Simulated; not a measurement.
HF: geometry relaxation

System: HF.
Method: RKS PBE0-D4/def2-TZVP.

Figures and captions count atoms from 1; the log counts them from 0 in places.

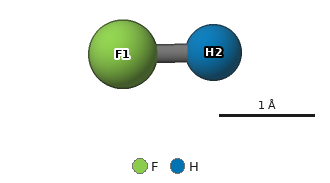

**Figure 1.** The structure as given in the input (ball-and-stick view, seen at a tilt; atoms are numbered from 1 in the order of the input). Bond lengths as drawn: F–H 0.96 Å.

Input
```yaml
crystal:
  periodic: [false, false, false]
  atoms:
    - {symbol: F, position_ang: [0.162132, -1.595876, -1.400205]}
    - {symbol: H, position_ang: [-0.790503, -1.599383, -1.504294]}
basis:
  gaussian: {orbitals: def2-TZVP}
hamiltonian: {xc: pbe0, dispersion: d4}
relax: {f_tol: 0.005, max_steps: 200}
```

Launch command:
```bash
dft run in.yaml --threads 8 --pin off --events-out ev --progress --plain --max-ram 19148MiB
```

Log
```
Functional definition: PBE0
  name "PBE0"
  cite "Adamo & Barone, J. Chem. Phys. 110, 6158 (1999) doi:10.1063/1.478522"
  cite "Perdew, Burke & Ernzerhof, Phys. Rev. Lett. 77, 3865 (1996) doi:10.1103/PhysRevLett.77.3865"
  parent pbe
  parameter a = 0.25
  parameter kappa = 0.804
  parameter beta = 0.06672455060314922
  exchange = (1 - a)*pbe_x(kappa = kappa, mu = beta*pi^2/3) + a*exact_x
  correlation = pbe_c(beta = beta)
200 factors; their error is unknown
mean field evaluation 1: about -2730.3717 eV, gradient 3.1e1 eV
mean field evaluation 2: about -2728.9538 eV, gradient 4.6e1 eV
mean field evaluation 4: about -2731.7485 eV, gradient 1.4e-1 eV
mean field evaluation 8: about -2731.7611 eV, gradient 1.3e-3 eV
mean field -2731.76112245 eV, -100.3903695959 hartree, gradient 7.3e-6 eV, S^2 0.000000; 0 other end points of the search recorded, 0 dependent functions left out
the calculation of the forces begins
reference -2731.76113141 eV, -100.3903699252 hartree; 5, 5 occupied and 32, 32 virtual orbitals, 200 factors
relax step   1: F+E_penalty+E_count = -2731.76264826 eV  Δ(F+E_penalty+E_count) = +0.000e0 eV  max|allowed force component| = 2.014e0 eV/Å  Δτ_max = 0.0000 Å  (21 SCF iters, accepted)
these checks for a lower state are left out or cut short: starts, cluster_reference, orbital_swaps, neighbouring_geometries, increment
200 factors; their error is unknown
mean field evaluation 16: about -2731.7995 eV, gradient 1.9e-1 eV
mean field -2731.79948264 eV, -100.3917793070 hartree, gradient 2.5e-5 eV, S^2 0.000000; 0 other end points of the search recorded, 0 dependent functions left out
the calculation of the forces begins
reference -2731.79949121 eV, -100.3917796217 hartree; 5, 5 occupied and 32, 32 virtual orbitals, 200 factors
relax step   2: F+E_penalty+E_count = -2731.80099877 eV  Δ(F+E_penalty+E_count) = -3.835e-2 eV  max|allowed force component| = 5.048e-1 eV/Å  Δτ_max = 0.0148 Å  (24 SCF iters, accepted)
these checks for a lower state are left out or cut short: starts, cluster_reference, orbital_swaps, neighbouring_geometries, increment
200 factors; their error is unknown
mean field -2731.80167567 eV, -100.3918598992 hartree, gradient 2.5e-5 eV, S^2 0.000000; 0 other end points of the search recorded, 0 dependent functions left out
the calculation of the forces begins
reference -2731.80168409 eV, -100.3918602088 hartree; 5, 5 occupied and 32, 32 virtual orbitals, 200 factors
relax step   3: F+E_penalty+E_count = -2731.80318867 eV  Δ(F+E_penalty+E_count) = -2.190e-3 eV  max|allowed force component| = 5.444e-2 eV/Å  Δτ_max = 0.0048 Å  (25 SCF iters, accepted)
these checks for a lower state are left out or cut short: starts, cluster_reference, orbital_swaps, neighbouring_geometries, increment
200 factors; their error is unknown
mean field evaluation 32: about -2731.8017 eV, gradient 1.9e-1 eV
mean field -2731.80168943 eV, -100.3918604048 hartree, gradient 2.5e-5 eV, S^2 0.000000; 0 other end points of the search recorded, 0 dependent functions left out
the calculation of the forces begins
reference -2731.80169787 eV, -100.3918607152 hartree; 5, 5 occupied and 32, 32 virtual orbitals, 200 factors
relax step   4: F+E_penalty+E_count = -2731.80320291 eV  Δ(F+E_penalty+E_count) = -1.424e-5 eV  max|allowed force component| = 3.518e-2 eV/Å  Δτ_max = 0.0007 Å  (25 SCF iters, accepted)
these checks for a lower state are left out or cut short: starts, cluster_reference, orbital_swaps, neighbouring_geometries, increment
200 factors; their error is unknown
mean field -2731.80169997 eV, -100.3918607921 hartree, gradient 2.5e-5 eV, S^2 0.000000; 0 other end points of the search recorded, 0 dependent functions left out
the calculation of the forces begins
reference -2731.80170840 eV, -100.3918611022 hartree; 5, 5 occupied and 32, 32 virtual orbitals, 200 factors
relax step   5: F+E_penalty+E_count = -2731.80321326 eV  Δ(F+E_penalty+E_count) = -1.035e-5 eV  max|allowed force component| = 4.943e-5 eV/Å  Δτ_max = 0.0003 Å  (25 SCF iters, accepted)
200 factors; their error is unknown
mean field evaluation 64: about -2731.8017 eV, gradient 6.9e-6 eV
```

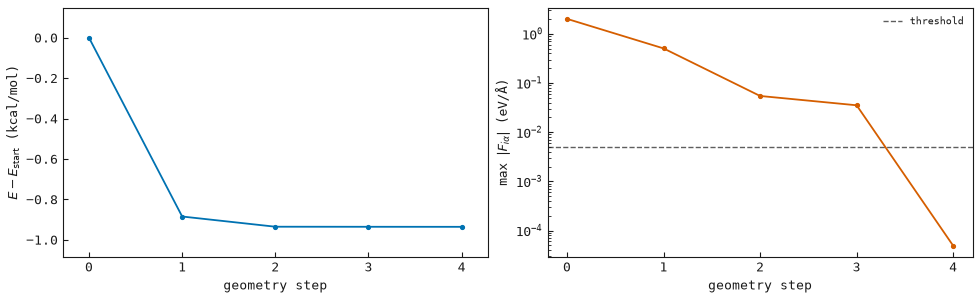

**Figure 2.** Progress of the relaxation, step by step (the first geometry is step 0 here and step 1 in the log).

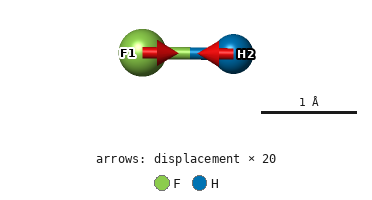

**Figure 3.** The starting structure with the displacements as red arrows, magnified 20 times (ball-and-stick view, seen at a tilt). The two geometries are laid on each other by the best rigid fit. The energy falls by 0.94 kcal/mol in 4 geometry steps. Largest force component: 2 eV/Å at the start, under 0.0001 eV/Å at the end. The largest moves after the best rigid fit, 0.019 Å, are those of F1 and H2. By element the largest moves are F 0.019 Å, H 0.019 Å. Among the contacts that change: F1–H2 0.958 → 0.920 Å. (Atoms are counted from 1 in the order of the input.)

```
mean field -2731.80169997 eV, -100.3918607921 hartree, gradient 2.5e-5 eV, S^2 0.000000; 1 other end points of the search recorded, 0 dependent functions left out
the calculation of the forces begins
reference -2731.80170840 eV, -100.3918611022 hartree; 5, 5 occupied and 32, 32 virtual orbitals, 200 factors
Total energy: -2731.80322170 eV, -100.3919167147 hartree
Atom 0 at     0.143117    -1.595946    -1.402283 Å, force    -0.000049    -0.000000    -0.000005 eV/Å
Atom 1 at    -0.771488    -1.599313    -1.502216 Å, force     0.000049     0.000000     0.000005 eV/Å
Dipole moment:    -0.398450    -0.001467    -0.043536 e Å
```

Trajectory as extended XYZ (Å, eV, eV/Å), 5 frames, from step=1 to step=5
```
2
Properties=species:S:1:pos:R:3:forces:R:3 step=1 energy=-2731.76265
F     0.1621   -1.5959   -1.4002   -2.0138  -0.0074  -0.2200
H    -0.7905   -1.5994   -1.5043    2.0138   0.0074   0.2200
2
Properties=species:S:1:pos:R:3:forces:R:3 step=2 energy=-2731.80100
F     0.1474   -1.5959   -1.4018   -0.5048  -0.0019  -0.0552
H    -0.7758   -1.5993   -1.5027    0.5048   0.0019   0.0552
2
Properties=species:S:1:pos:R:3:forces:R:3 step=3 energy=-2731.80319
F     0.1427   -1.5959   -1.4023    0.0544   0.0002   0.0059
H    -0.7710   -1.5993   -1.5022   -0.0544  -0.0002  -0.0059
2
Properties=species:S:1:pos:R:3:forces:R:3 step=4 energy=-2731.80320
F     0.1434   -1.5959   -1.4023   -0.0352  -0.0001  -0.0038
H    -0.7718   -1.5993   -1.5022    0.0352   0.0001   0.0038
2
Properties=species:S:1:pos:R:3:forces:R:3 step=5 energy=-2731.80321
F     0.1431   -1.5959   -1.4023    0.0000   0.0000   0.0000
H    -0.7715   -1.5993   -1.5022    0.0000   0.0000   0.0000
```

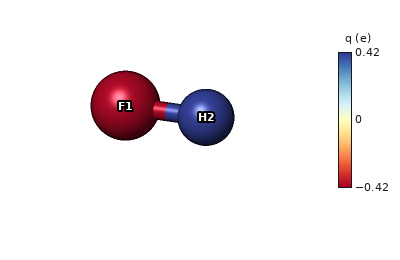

**Figure 4.** Mulliken charges, as the colour of each atom (ball-and-stick view, seen at a tilt; atoms are numbered from 1 in the order of the input; Mulliken charges depend strongly on the basis). By element: F −0.40 and H +0.40 e.

Summary

```csv
quantity,value
outcome,converged
total energy,−2731.8032 eV
mean-field energy,−2731.8017 eV
dispersion energy,−0.0015 eV
SCF solution under orbital rotations,stable
largest force (length of the vector) at the end,under 0.001 eV/Å
dipole moment,1.93 D
hardware,"8 threads of Intel Xeon, 31 GiB of memory available, shared host"
peak memory,0.52 GiB
```

Run time: the PBE0-D4/def2-TZVP relaxation behind this (2 atoms in its input) needed 0.35 s of wall time on 8 threads of Intel Xeon Platinum 8559C. The machine was shared, and the program was a development build.
